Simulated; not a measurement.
**Sr₂Ti₂O₇: single-point calculation (part 1 of 2)**

The run: single-point calculation of Sr₂Ti₂O₇ (slab, 22 atoms in the cell). Method and program: DFT LDA, scalar-relativistic, plane waves, PAW, no spin polarisation.

The structure derives from an entry of the Crystallography Open Database. It belongs to a series of runs on one base structure; here: functional: lda. Figures and captions count atoms from 1; the log counts them from 0 in places.

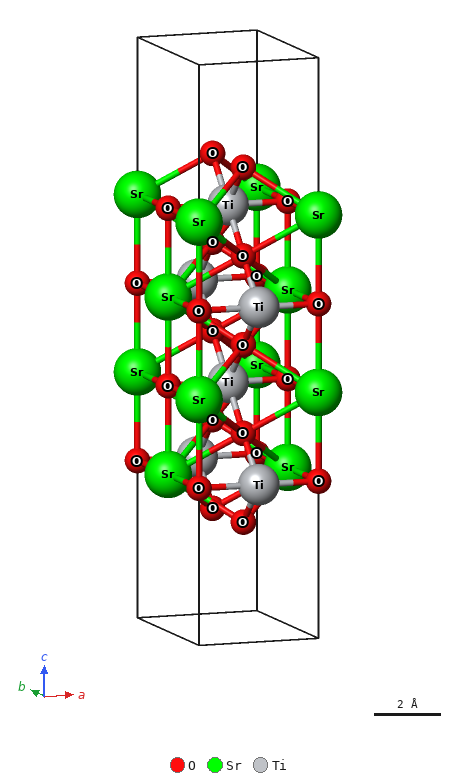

Figure 1. The structure (ball-and-stick view of the cell of the calculation, with the vacuum cut short, seen slightly off an axis). An atom can appear more than once, as a periodic image.

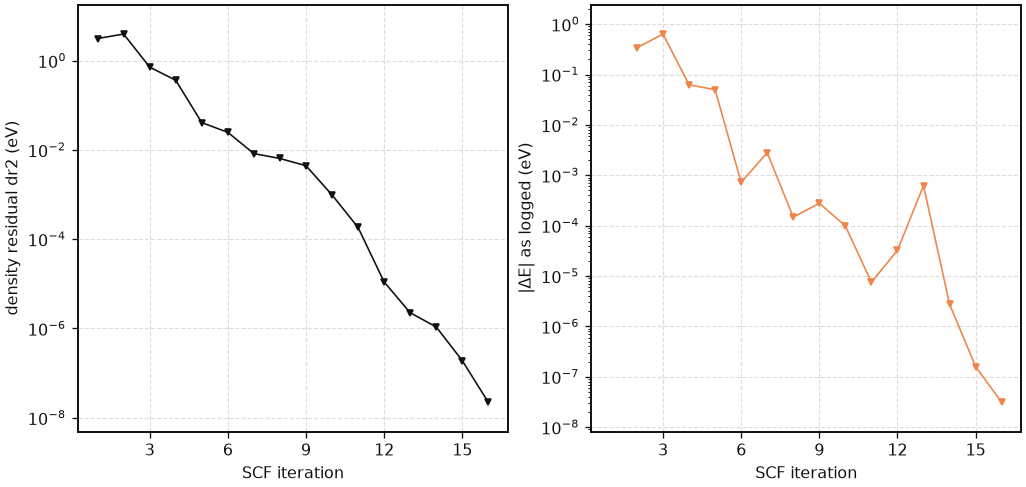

Figure 2. Convergence of the self-consistent field: density residual dr2 and size of the energy change against the SCF iteration. The residual falls almost steadily, with no more than small rises.

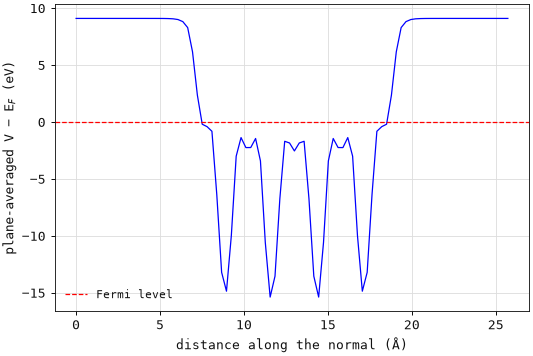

Figure 3. Plane average of the electrostatic potential energy of an electron across the cell, from the Fermi level. The vacuum level lies 9.11 eV above the Fermi level.

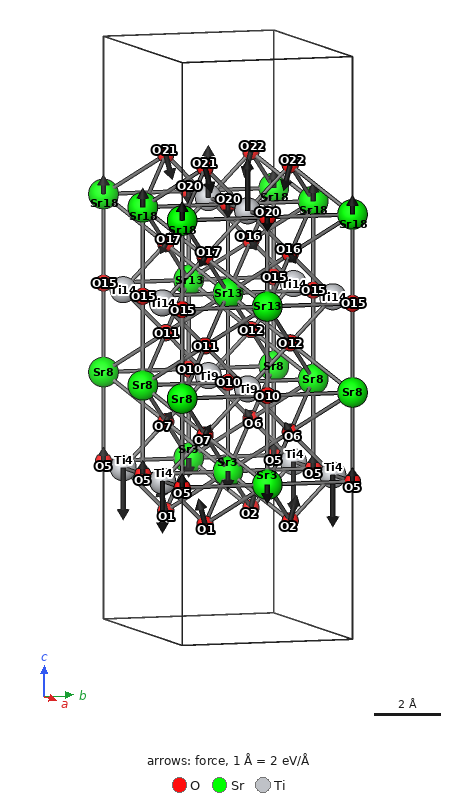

Figure 4. Forces on the atoms as black arrows (ball-and-stick view of the 2 × 1 repeat of the cell, with the vacuum cut short, seen slightly off an axis; atoms are numbered from 1 in the order of the input); the smallest are left out. The largest act on Ti4, Ti19 (3.26 eV/Å); O1, O2, O21, O22 (1.67 eV/Å); Sr3, Sr18 (1.23 eV/Å). The geometry is not a stationary point of this energy.

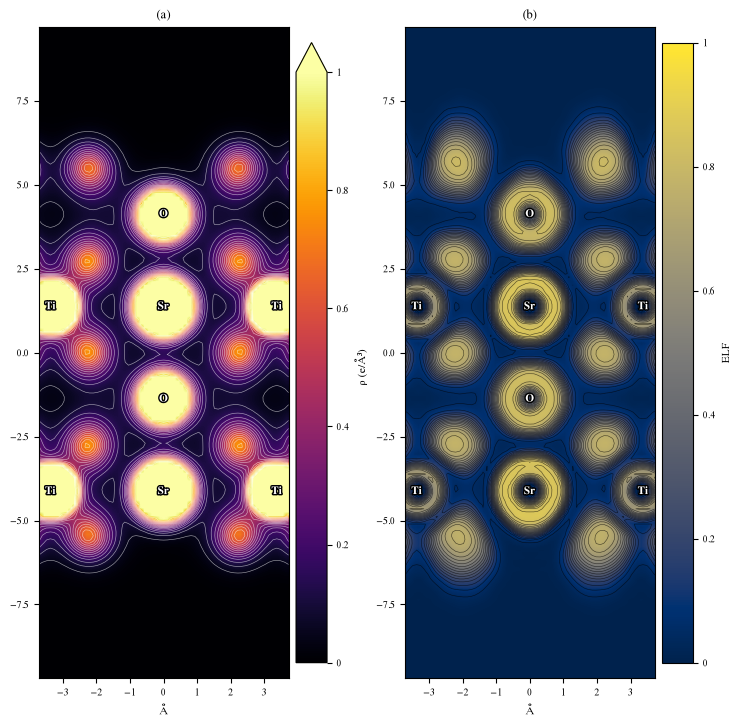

Figure 5. (a) valence charge density (pseudo); (b) electron localisation function on the (11̄0) plane of the calculation cell, a cut from vacuum to vacuum. Sr–O (2.75 Å): ρ at the midpoint is about 0.15 e/Å³; the ELF is about 0.05 at the midpoint; no shared pair; the contact is polar. The density dies away to nearly zero in the vacuum. The strong features right at Sr and Ti lie inside the PAW spheres (semicore, d or f shells) and say nothing about bonding. The fields are those of the smooth PAW valence density.

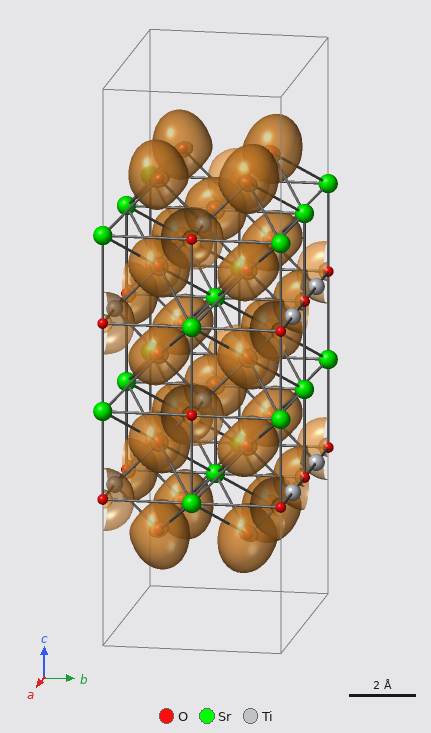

Figure 6. Isosurface of the electron localisation function at 0.6 (orange), seen slightly off an axis. Only the valence region is drawn (cores and ρ < 0.01 e/Å³ removed). Sticks mark near contacts. Values along the shortest contacts: Ti–O (1.95 Å): the ELF is about 0.20 at the midpoint (a polar contact without a shared pair, in a metal). Sr–O (2.75 Å): the ELF is about 0.05 at the midpoint; no shared pair; the contact is polar.

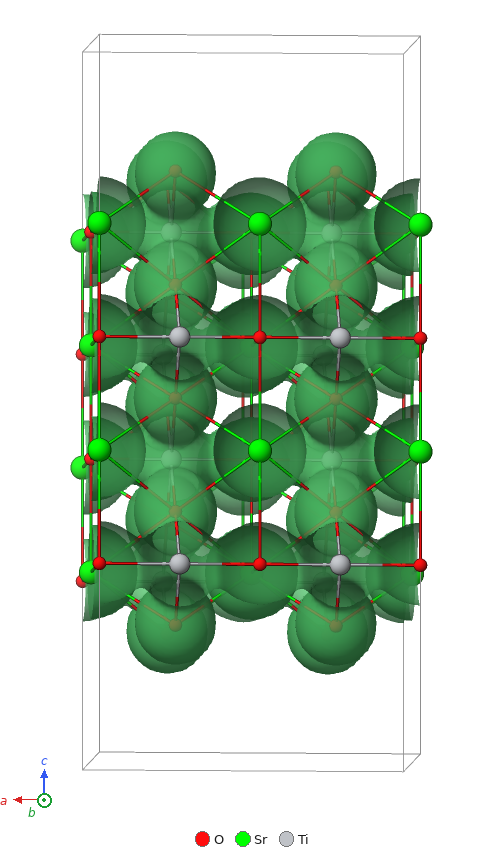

Figure 7. Isosurface of the valence pseudo-density at 0.3 e/Å³ (green), seen at an oblique angle. Sticks mark near contacts. At this value the density is joined into sheets; it holds about 85 % of the electrons treated as valence (semicore included). It is pinched off along the Sr–O (2.75 Å) contacts. On the grid the lowest density along these lines, outside the cores, is 0.73 e/Å³ (Ti–O, 1.95 Å) and 0.15 e/Å³ (Sr–O, 2.75 Å).

The input that produced these results follows, with the program's output.

### Input file
```yaml
crystal:
  lattice:
    - [3.8911201359, 0.0, 0.0]
    - [0.0, 5.5028748691, 0.0]
    - [0.0, 0.0, 26.0057497382]
  atoms:
    - { symbol: O, position: [0.5, 0.25, 0.2883977611] }
    - { symbol: O, position: [0.5, 0.75, 0.2883977611] }
    - { symbol: Sr, position: [0.0, 0.5, 0.3412983208] }
    - { symbol: Ti, position: [0.5, 0.0, 0.3412983208] }
    - { symbol: O, position: [0.0, 0.0, 0.3412983208] }
    - { symbol: O, position: [0.5, 0.75, 0.3941988805] }
    - { symbol: O, position: [0.5, 0.25, 0.3941988805] }
    - { symbol: Sr, position: [0.0, 0.0, 0.4470994403] }
    - { symbol: Ti, position: [0.5, 0.5, 0.4470994403] }
    - { symbol: O, position: [0.0, 0.5, 0.4470994403] }
    - { symbol: O, position: [0.5, 0.25, 0.5] }
    - { symbol: O, position: [0.5, 0.75, 0.5] }
    - { symbol: Sr, position: [0.0, 0.5, 0.5529005597] }
    - { symbol: Ti, position: [0.5, 0.0, 0.5529005597] }
    - { symbol: O, position: [0.0, 0.0, 0.5529005597] }
    - { symbol: O, position: [0.5, 0.75, 0.6058011195] }
    - { symbol: O, position: [0.5, 0.25, 0.6058011195] }
    - { symbol: Sr, position: [0.0, 0.0, 0.6587016792] }
    - { symbol: Ti, position: [0.5, 0.5, 0.6587016792] }
    - { symbol: O, position: [0.0, 0.5, 0.6587016792] }
    - { symbol: O, position: [0.5, 0.25, 0.7116022389] }
    - { symbol: O, position: [0.5, 0.75, 0.7116022389] }
basis:
  ecutwfc: 420
kpoints:
  mp_grid: { grid: [7, 5, 1] }
hamiltonian:
  xc: lda
scf:
  occupations: { method: gaussian, width: 0.05 }
output:
  forces: true
  stress: true
  eigenvalues: true
  write_density: true
  write_potential: true
  elf: true
  volumetric_format: npy
efield:
  axis: 3
  dipole_correction: true
  ramp_width: 0.04
```

Run as:
```bash
dft run input.yaml --threads 2 --pin off --max-ram 5120MiB --backend cpu --events-out ev --progress --plain --runs-dir out
```

### What the program printed
```
Engine: dft, x86_64-unknown-linux-gnu
Pseudopotentials: kind: paw
Pseudopotential: O, paw, valence charge 6, recommended cutoff 420 eV (normal), O.paw
Pseudopotential: Sr, paw, valence charge 10, recommended cutoff 420 eV (normal), Sr.paw
Pseudopotential: Ti, paw, valence charge 12, recommended cutoff 420 eV (normal), Ti.paw
Functional definition: SPW92
  exchange = slater_x
  correlation = pw_c
Crystal: 22 atoms, lattice volume = 556.844 Å³
Basis set: ecut = 420 eV, 10909 PW (Γ)
Bands: 108, of which v1, the nominal top of the filled ones, is band 86 counted from 1 (85 counted from 0)
Symmetry: 4 space group operations
k-points: 12 of 35
Non-local potential: O, projectors of the file, l = 0: 2, l = 1: 2, l = 2: 1
Non-local potential: Sr, projectors of the file, l = 0: 3, l = 1: 2, l = 2: 2
Non-local potential: Ti, projectors of the file, l = 0: 3, l = 1: 2, l = 2: 3, l = 3: 1
PAW form: soft (Blöchl's): semilocal exchange-correlation on the pseudo side does not see the compensation charge
PAW frozen core: O, regenerated for the run's functional, and the local potential with it (the file was generated under x = pbe(κ = 0.804, μ = 0.2195149727645171), c = pbe(β = 0.06672455060314922))
PAW frozen core: Sr, regenerated for the run's functional, and the local potential with it (the file was generated under x = pbe(κ = 0.804, μ = 0.2195149727645171), c = pbe(β = 0.06672455060314922))
PAW frozen core: Ti, regenerated for the run's functional, and the local potential with it (the file was generated under x = pbe(κ = 0.804, μ = 0.2195149727645171), c = pbe(β = 0.06672455060314922))
PAW one-centre angular grid: O, 110 points (default); XC on 64 Gauss nodes
PAW one-centre angular grid: Sr, 110 points (default); XC on 64 Gauss nodes
PAW one-centre angular grid: Ti, 590 points (default); XC on 64 Gauss nodes
Initial density: superposition of atomic densities (neutral atoms: chi_scale 0, normalization atom), corrected by the library's trained network
Initial wavefunctions: pseudopotential atomic-orbital guess
Functional: x = slater, c = lda
```

Cost: the LDA single point behind this (22 atoms in its input) took 24 s of wall time on 2 threads of AMD EPYC 9R45 (Zen 5), with a peak memory of 1.3 GiB. The host was shared with other jobs. The program was a development build.
